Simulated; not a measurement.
# LaGaO3 (R-3c): the dielectric response by several routes

Aim: the electronic dielectric constant of LaGaO3 (R-3c) by perturbation theory, a sum over states and the RPA step of G0W0.

Program: an electronic-structure code. Level of theory: linear response on LDA, plane waves, PAW. Results are calculated unless marked as measured.

## (1) Starting point

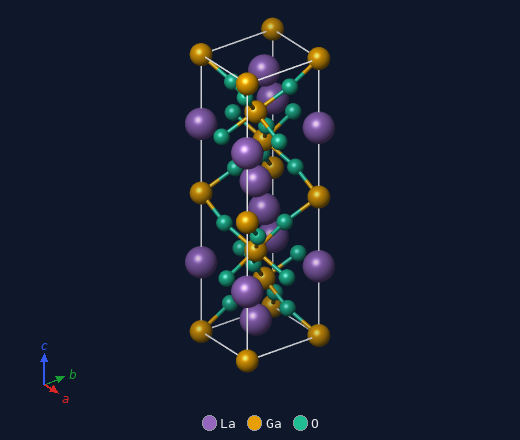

The cell as given, slightly off an axis (lanthanum purple, gallium orange, oxygen teal). This picture shows the conventional cell, with its axes. Bonds to atoms that aren't drawn are left out. Some periodic images of atoms are drawn too.

As a file:

```cif
data_structure
_symmetry_space_group_name_H-M 'R-3c:H'
_symmetry_Int_Tables_number 167
_cell_length_a 5.5429
_cell_length_b 5.5429
_cell_length_c 13.4328
_cell_angle_alpha 90.000
_cell_angle_beta 90.000
_cell_angle_gamma 120.000
_cell_volume 357.41
loop_
_atom_site_label
_atom_site_type_symbol
_atom_site_symmetry_multiplicity
_atom_site_Wyckoff_symbol
_atom_site_fract_x
_atom_site_fract_y
_atom_site_fract_z
_atom_site_occupancy
La1 La 6 a 0.33333 0.66667 0.91667 1
Ga1 Ga 6 b 0.00000 0.00000 0.00000 1
O1 O 18 e 0.55480 0.00000 0.25000 1
```

The cell and positions come from the Crystallography Open Database and are kept as given unless a step says otherwise. Spin-orbit coupling is left out unless a step names it. The default PAW set here is soft_2. Its files were made with PBE.

## (2) Response to a homogeneous field

The response to a uniform field gives ε∞, a yardstick for the screening that GW builds on its mesh.

This step: dielectric response by perturbation theory, LDA, plane waves, PAW.

Input file input.yaml:

```yaml
crystal:
  lattice:
    - [2.77145, 1.6000974035, 4.4776]
    - [-2.77145, 1.6000974035, 4.4776]
    - [0.0, -3.2001948071, 4.4776]
  atoms:
    - { symbol: La, position: [0.25, 0.25, 0.25] }
    - { symbol: La, position: [0.75, 0.75, 0.75] }
    - { symbol: Ga, position: [0.0, 0.0, 0.0] }
    - { symbol: Ga, position: [0.5, 0.5, 0.5] }
    - { symbol: O, position: [0.8048, 0.6952, 0.25] }
    - { symbol: O, position: [0.25, 0.8048, 0.6952] }
    - { symbol: O, position: [0.6952, 0.25, 0.8048] }
    - { symbol: O, position: [0.1952, 0.3048, 0.75] }
    - { symbol: O, position: [0.75, 0.1952, 0.3048] }
    - { symbol: O, position: [0.3048, 0.75, 0.1952] }
kpoints:
  mp_grid: { grid: [6, 6, 6] }
hamiltonian:
  xc: lda
scf:
  occupations: { method: fixed }
dielectric: {}
```

Run with:

```console
$ dft run input.yaml --threads 3 --pin off --max-ram 92160MiB --backend cuda --events-out ev --progress --plain --runs-dir out --devices 1 --max-vram 13GiB
```

Numbers of over 12 decimals in the logs are rounded to 6 here.

Output:

```text
GPUs: using 1 of 1 available (devices: 1).
Engine: dft, x86_64-unknown-linux-gnu
Pseudopotentials: kind: paw
Pseudopotential: La, paw, valence charge 11, recommended cutoff 420 eV (normal), La.paw
Pseudopotential: Ga, paw, valence charge 13, recommended cutoff 420 eV (normal), Ga.paw
Pseudopotential: O, paw, valence charge 6, recommended cutoff 420 eV (normal), O.paw
Functional definition: SPW92
  exchange = slater_x
  correlation = pw_c
device memory: the entry about to start is reckoned to put 3.0 GiB on a device that reports 22.6 GiB free (of which the cap on the GPU budget leaves the run 13.0 GiB)
GPU FFT provider: cuFFT
GPU libraries: cuBLAS 13.8.2, cuFFT 12.4.0, cuSOLVER 12.3.4
Crystal: 10 atoms, lattice volume = 119.138 Å³
Basis set: ecut = 420 eV, 2319 PW (Γ), exchange–correlation on 80×80×80 points (8 copies of the dense FFT grid, shifted against one another)
Bands: 52, of which v1, the nominal top of the filled ones, is band 42 counted from 1 (41 counted from 0)
Symmetry: 12 space group operations
k-points: 68 of 216 (irreducible under 2 space group operations, time reversal used)
Non-local potential: La, projectors of the file, l = 0: 3, l = 1: 2, l = 2: 2, l = 3: 3
Non-local potential: Ga, projectors of the file, l = 0: 2, l = 1: 2, l = 2: 3, l = 3: 1
Non-local potential: O, projectors of the file, l = 0: 2, l = 1: 2, l = 2: 1
PAW form: soft (Blöchl's): semilocal exchange-correlation on the pseudo side does not see the compensation charge
PAW frozen core: La, regenerated for the run's functional, and the local potential with it (the file was generated under x = pbe(κ = 0.804, μ = 0.219515), c = pbe(β = 0.066725))
PAW frozen core: Ga, regenerated for the run's functional, and the local potential with it (the file was generated under x = pbe(κ = 0.804, μ = 0.219515), c = pbe(β = 0.066725))
PAW frozen core: O, regenerated for the run's functional, and the local potential with it (the file was generated under x = pbe(κ = 0.804, μ = 0.219515), c = pbe(β = 0.066725))
PAW one-centre angular grid: La, 590 points (default); XC on 64 Gauss nodes
PAW one-centre angular grid: Ga, 590 points (default); XC on 64 Gauss nodes
PAW one-centre angular grid: O, 110 points (default); XC on 64 Gauss nodes
Initial density: superposition of atomic densities (neutral atoms: chi_scale 0, normalization atom), corrected by the library's trained network
Initial wavefunctions: pseudopotential atomic-orbital guess
GPU buffer pool allocated for 64000 grid points (all kernels)
GPU transforms: local potential and band sums: pruned to the plane-wave sphere, on 40×40×40
Functional: x = slater, c = lda
SCF iter   1: F=—  HF=-22910.690482 eV  |F-HF|=—  |Δ(HF+E_count)|=         —  Δρ=1.97e-2  dr2=4.17e-1  ethr=1.77e-3  ⟨swp⟩=3.2  Hψ=12540  notcnv=0  defer=169
preconditioner: auto → Resta (q_TF=auto, 2.574 Å⁻¹)  ε∞=6.0  [insulator: Δε(μ)=3.322 eV  Ē_g=13.977 eV  n_scr=26 (ndim 8)  ℏωp=31.2 eV  f_vac=0.000  ε∞_Penn≈6.0]
SCF iter   2: F=—  HF=-22910.590445 eV  |F-HF|=—  |Δ(HF+E_count)|=   1.00e-1  Δρ=5.25e-3  dr2=1.12e-2  ethr=4.97e-4  ⟨swp⟩=2.9  Hψ=7444  notcnv=0  defer=434
SCF iter   3: F=—  HF=-22910.587665 eV  |F-HF|=—  |Δ(HF+E_count)|=   2.78e-3  Δρ=2.31e-3  dr2=3.17e-3  ethr=1.33e-5  ⟨swp⟩=3.0  Hψ=6585  notcnv=0  defer=531
SCF iter   4: F=—  HF=-22910.587052 eV  |F-HF|=—  |Δ(HF+E_count)|=   6.13e-4  Δρ=6.62e-4  dr2=2.10e-4  ethr=3.77e-6  ⟨swp⟩=2.2  Hψ=5490  notcnv=0  defer=541
SCF iter   5: F=—  HF=-22910.586792 eV  |F-HF|=—  |Δ(HF+E_count)|=   2.61e-4  Δρ=1.32e-4  dr2=1.29e-5  ethr=2.50e-7  ⟨swp⟩=2.3  Hψ=6138  notcnv=0  defer=240
SCF iter   6: F=—  HF=-22910.586889 eV  |F-HF|=—  |Δ(HF+E_count)|=   9.75e-5  Δρ=2.36e-5  dr2=5.09e-7  ethr=1.53e-8  ⟨swp⟩=2.9  Hψ=6615  notcnv=0  defer=125
SCF iter   7: F=—  HF=-22910.586889 eV  |F-HF|=—  |Δ(HF+E_count)|=   4.85e-9  Δρ=4.90e-6  dr2=2.13e-8  ethr=6.06e-10  ⟨swp⟩=2.0  Hψ=5537  notcnv=0  defer=126
SCF iter   8: F=—  HF=-22910.586889 eV  |F-HF|=—  |Δ(HF+E_count)|=   3.34e-9  Δρ=8.14e-7  dr2=7.68e-10  ethr=2.53e-11  ⟨swp⟩=2.2  Hψ=5047  notcnv=0  defer=128
SCF iter   9: F=-22910.586889 eV  HF=-22910.586889 eV  |F-HF|=1.09e-11  |Δ(HF+E_count)|=  2.55e-11  Δρ=1.76e-7  dr2=3.75e-11  ethr=1.00e-12  ⟨swp⟩=10.2  Hψ=14004  notcnv=0
SCF 1 converged in 9 iterations: F = -22910.586889 eV  dr2 = 3.75e-11
  greatest PAW one-centre occupation: 0.998 electrons in one spin orbital (limit 2), on the Ga atom at site 2 (counted from 0), in its partial waves of l = 2
the response reads at least the filled bands of the reference SCF and the lowest empty band at each k-point, and that SCF's band table does not vouch for those bands. The notice of the band table in this run's record says why
device memory: the entry about to start is reckoned to put 0.8 GiB on a device that reports 21.4 GiB free (of which the cap on the GPU budget leaves the run 12.9 GiB)
NSCF: frozen V_eff on 1 k-points
device memory: the entry about to start is reckoned to put 0.8 GiB on a device that reports 21.4 GiB free (of which the cap on the GPU budget leaves the run 12.9 GiB)
NSCF: frozen V_eff on 1 k-points
device memory: the entry about to start is reckoned to put 0.8 GiB on a device that reports 21.4 GiB free (of which the cap on the GPU budget leaves the run 12.9 GiB)
NSCF: frozen V_eff on 1 k-points
device memory: the entry about to start is reckoned to put 0.8 GiB on a device that reports 21.4 GiB free (of which the cap on the GPU budget leaves the run 12.9 GiB)
NSCF: frozen V_eff on 1 k-points
device memory: the entry about to start is reckoned to put 0.8 GiB on a device that reports 21.4 GiB free (of which the cap on the GPU budget leaves the run 12.9 GiB)
NSCF: frozen V_eff on 1 k-points
device memory: the entry about to start is reckoned to put 0.1 GiB (of the 0.2 GiB reckoned in all, the device holds 0.1 GiB already) on a device that reports 21.4 GiB free (of which the cap on the GPU budget leaves the run 12.9 GiB)
device memory: the entry about to start is reckoned to put 2.4 GiB (of the 2.6 GiB reckoned in all, the device holds 0.1 GiB already) on a device that reports 21.4 GiB free (of which the cap on the GPU budget leaves the run 12.9 GiB)
DFPT response loops at Γ: preconditioner auto → none (the input reference at scf.mixing.eps_inf says where Resta's filter doesn't serve); β = 0.50; Broyden in place of MSR1
SCF converged after 9 iterations
Free energy (F): -22910.586889 eV
Harris-Foulkes:  -22910.586889 eV  (|F-HF|=1.09e-11)
Internal energy: -22910.586889 eV  (E = F + TS)
E sigma→0 (E₀):  -22910.586889 eV
Fermi energy:    10.735074 eV
--- Per-component energies (eV) ---
  E_band       = 91.095280
  E_kinetic    = 1664.275405
  E_local      = -5973.314798  (includes V_loc(G=0)·N_el)
  E_nonlocal   = 1370.857450
  E_hartree    = 2611.182124
  E_xc         = -849.336130
  E_vxc        = -972.359426  (∫ρ·V_xc dr)
  E_paw        = -15218.525096  (= ΣΔE_a)
  E_vpaw       = -1220.742399  (= ΣTr[D̂ρ^β])
  E_aug_tail   = 0.014585  (compensation charges beyond the density's cutoff)
  E_ewald      = -6520.424351
  E_core_change = 4.683921  (= ΣΔE_core)
  E_smearing   = -0.000000  (= −TS)
  E_closure    = -0.000000  (closes the sum)
  Σ components = -22910.586889   (vs F -22910.586889, Δ=0.00e0)
--- Band table (eV; the first three rows and the last of 68) ---
  k-point 0: bands = [... 38 lower, 10.4500, 10.5415, 10.5415, 10.5858, 14.2340, 14.8577, 14.8577, 15.2060, ... 6 higher]
  k-point 1: bands = [... 38 lower, 10.3728, 10.4406, 10.5029, 10.5631, 14.6371, 14.9393, 14.9612, 15.1887, ... 6 higher]
  k-point 2: bands = [... 38 lower, 10.3253, 10.3559, 10.5613, 10.5668, 15.0753, 15.0973, 15.1572, 15.1651, ... 6 higher]
  k-point 67: bands = [... 38 lower, 10.2058, 10.2058, 10.2058, 10.2058, 15.2007, 15.2007, 15.2173, 15.2173, ... 6 higher]
--- Dielectric response (ions clamped): 2 representative field directions + reference, on 68 of 216 k-points (Σ response iterations 17) ---
  k mesh reduced under 2 symmetry operations, with k and −k counted as one. Each operation leaves every solved perturbation unchanged. A smaller set is not considered because the run solves the response to a homogeneous field
  ε∞ (high-frequency dielectric tensor):
        5.213008     0.000000     0.000000
        0.000000     5.213008     0.000000
        0.000000     0.000000     5.016650
  Born effective charges Z* (e; rows j = field, columns β = displacement):
    site 0:
         4.44194    0.00000    0.00000
        -0.00000    4.44194    0.00000
         0.00000    0.00000    4.06776
    site 1:
         4.44194    0.00000    0.00000
        -0.00000    4.44194    0.00000
         0.00000    0.00000    4.06776
    site 2:
         3.38182   -0.10225   -0.00000
         0.10225    3.38182    0.00000
         0.00000    0.00000    3.27254
    site 3:
         3.38182    0.10225    0.00000
        -0.10225    3.38182    0.00000
        -0.00000    0.00000    3.27254
    site 4:
        -2.55401   -0.00000   -0.00000
        -0.00000   -2.66183   -0.23123
        -0.00000   -0.23858   -2.44677
    site 5:
        -2.63487   -0.04668    0.20025
        -0.04668   -2.58097    0.11562
         0.20662    0.11929   -2.44677
    site 6:
        -2.63487    0.04668   -0.20025
         0.04668   -2.58097    0.11562
        -0.20662    0.11929   -2.44677
    site 7:
        -2.55401   -0.00000   -0.00000
        -0.00000   -2.66183   -0.23123
        -0.00000   -0.23858   -2.44677
    site 8:
        -2.63487   -0.04668    0.20025
        -0.04668   -2.58097    0.11562
         0.20662    0.11929   -2.44677
    site 9:
        -2.63487    0.04668   -0.20025
         0.04668   -2.58097    0.11562
        -0.20662    0.11929   -2.44677
  Z* charge neutrality: 2.076e-6 e pre-enforcement
  k-mesh period / interband length: 33.0 Å / 1.57 Å = 21.08 at k = (0.0000, 0.0000, 0.0000), direct gap 3.648 eV — 14 or more, which is no proof of convergence
```

Wall time 47 s (1 × NVIDIA H100 80GB HBM3 (shared by 6 runs) with 3 threads of AMD EPYC 7R13 (Zen 3), shared host); peak memory 2.2 GiB; 1.8 min of CPU time.

In the SCF lines HF is the Harris–Foulkes energy and dr2 the Hartree energy of the density residual, in eV; the loop may stop once dr2 is under the threshold and the program's other checks hold. Hψ counts applications of the Hamiltonian.

One over ε∞ averages 0.19, somewhat under the quarter of exact exchange in PBE0.

High-frequency dielectric tensor:

```
5.21 0.00 0.00
0.00 5.21 0.00
0.00 0.00 5.02
```

Born effective charge (e), principal values of the symmetric part by kind of site:

```
atom  atoms with these values    low  middle   high   mean
 La1                        2   4.07    4.44   4.44   4.32
 Ga3                        2   3.27    3.38   3.38   3.35
  O5                        6  -2.81   -2.55  -2.30  -2.55
```

In full for La1:

```
4.44 0.00 0.00
0.00 4.44 0.00
0.00 0.00 4.07
```

## (3) Independent-particle spectrum

The independent-particle spectrum shows where the oscillator strength lies, before excitons and local fields.

This step: independent-particle optics on LDA, plane waves, PAW.

Edit input.yaml of step 2 so:

```diff
@@ -22,2 +22,4 @@
   occupations: { method: fixed }
-dielectric: {}
+  n_extra_bands: 81
+output:
+  optics: { e_range: [0, 25], de: 0.1, sigma: 0.2 }
```

Output:

```text
[...]
GPUs: using 1 of 1 available (devices: 1).
[...]
GPU FFT provider: cuFFT
GPU libraries: cuBLAS 13.8.2, cuFFT 12.4.0, cuSOLVER 12.3.4
Crystal: 10 atoms, lattice volume = 119.138 Å³
Basis set: ecut = 420 eV, 2319 PW (Γ)
Bands: 123, of which v1, the nominal top of the filled ones, is band 42 counted from 1 (41 counted from 0)
Symmetry: 12 space group operations
[...]
k-points: 32 of 216
[...]
GPU buffer pool allocated for 64000 grid points (all kernels)
[...]
SCF iter   1: F=—  HF=-22910.690537 eV  |F-HF|=—  |Δ(HF+E_count)|=         —  Δρ=1.97e-2  dr2=4.19e-1  ethr=1.77e-3  ⟨swp⟩=4.0  Hψ=13616  notcnv=0  defer=2378
[...]
SCF iter   9: F=-22910.586883 eV  HF=-22910.586883 eV  |F-HF|=7.28e-12  |Δ(HF+E_count)|=  9.82e-11  Δρ=6.04e-8  dr2=2.64e-12  ethr=1.00e-12  ⟨swp⟩=11.2  Hψ=29309  notcnv=0
SCF 1 converged in 9 iterations: F = -22910.586883 eV  dr2 = 2.64e-12
[...]
Optics k sum: 0 of 32 k-points
Optics k sum: 2 of 32 k-points
[...]
Optics k sum: 32 of 32 k-points
[...]
SCF converged after 9 iterations
Free energy (F): -22910.586883 eV
[...]
Internal energy: -22910.586883 eV  (E = F + TS)
E sigma→0 (E₀):  -22910.586883 eV
Fermi energy:    10.735074 eV
[...]
--- Band table (eV; the first three rows and the last of 32) ---
  k-point 0: bands = [... 38 lower, 10.4500, 10.5415, 10.5415, 10.5858, 14.2340, 14.8577, 14.8577, 15.2060, ... 77 higher]
  k-point 1: bands = [... 38 lower, 10.3728, 10.4406, 10.5029, 10.5631, 14.6371, 14.9393, 14.9612, 15.1887, ... 77 higher]
  k-point 2: bands = [... 38 lower, 10.3253, 10.3559, 10.5613, 10.5668, 15.0753, 15.0973, 15.1572, 15.1651, ... 77 higher]
  k-point 31: bands = [... 38 lower, 10.2058, 10.2058, 10.2058, 10.2058, 15.2007, 15.2007, 15.2173, 15.2173, ... 77 higher]
```

Elapsed: 76 s, on 1 × NVIDIA H100 80GB HBM3 (shared by 6 runs) with 3 threads; peak memory 2.6 GiB; 2.5 min of CPU time.

This step gave:

```yaml
eps_infinity_without_local_fields_xx_yy_zz: 5.378, 5.378, 5.180
electrons_in_the_f_sum_xx_yy_zz: 50.74, 50.74, 50.54
bands_in_the_explicit_sum_the_static_value_is_completed_to_all_bands: 123
```

The sum gives ε∞ = 5.38 and 5.18 without local fields.

The ε₂ has structure finer than the step of the table below, so its rows give means over 2 eV, whole bins alone (the curve runs from 0 to 25 eV). Peaks (eV: height): xx=yy 5.3: 5.41, 7.3: 9.07, 14.5: 2.80, 20.3: 3.91; zz 7.2: 8.03, 14.2: 3.02, 20.0: 4.32.

Independent particles, no local fields, Gaussian width 0.2 eV. The ε₂ by photon energy; means over each step:

```csv
photon energy (eV),xx=yy,zz
2,0,0
4,1.40,1.35
6,5.11,5.07
8,7.38,6.47
10,3.60,3.08
12,2.14,2.09
14,2.24,2.49
16,1.39,1.38
18,2.32,2.30
20,3.15,3.61
22,1.91,1.93
24,0.783,0.778
```

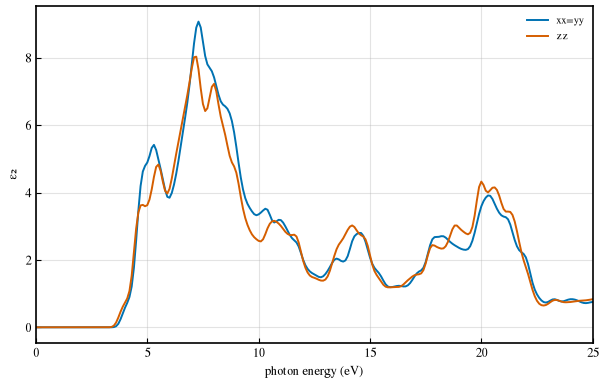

ε₂, plotted against photon energy.

The loss function has structure finer than the step of the table below, so its rows give means over 2 eV, whole bins alone (the curve runs from 0 to 25 eV). Peaks (eV: height): xx=yy 12.4: 0.602, 15.7: 0.698; zz 12.2: 0.592, 15.5: 0.680.

Independent particles, no local fields, Gaussian width 0.2 eV. Loss function against photon energy; means over each step:

| photon energy (eV) | xx=yy | zz |
| --- | --- | --- |
| 2 | 0 | 0 |
| 4 | 0.0155 | 0.0191 |
| 6 | 0.0737 | 0.0740 |
| 8 | 0.129 | 0.149 |
| 10 | 0.280 | 0.314 |
| 12 | 0.467 | 0.439 |
| 14 | 0.367 | 0.309 |
| 16 | 0.515 | 0.487 |
| 18 | 0.302 | 0.267 |
| 20 | 0.289 | 0.253 |
| 22 | 0.340 | 0.295 |
| 24 | 0.992 | 1.00 |

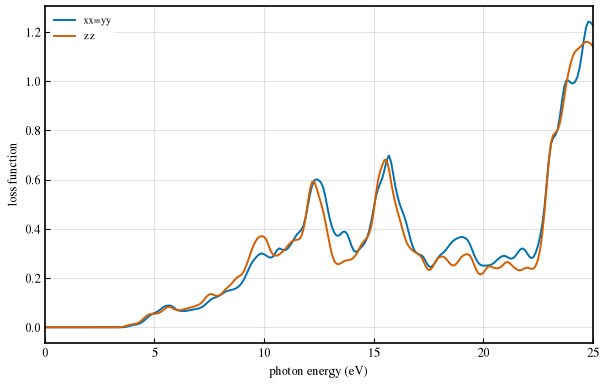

Loss function, plotted against photon energy.

[end of part 1 of 2]

[Paths, hosts, dates, memory and timing lines, banners, echoed tables and standing remarks are left out of the program output.]

[Logs are printed without paths, hosts, clocks, repeated set-up lines and the standing remarks that a program may print on its own settings, such as how far it seeks lower states.]

[Runs of the session that timed out or met a known fault of the program may be left out.]

[Cells called generated may have been cut or substituted from an entry of the Crystallography Open Database or the Materials Project.]

[Hosts, paths, dates, database ids (printed as entryN), source tags and the programs' standing remarks are cut or masked in the printed files.]
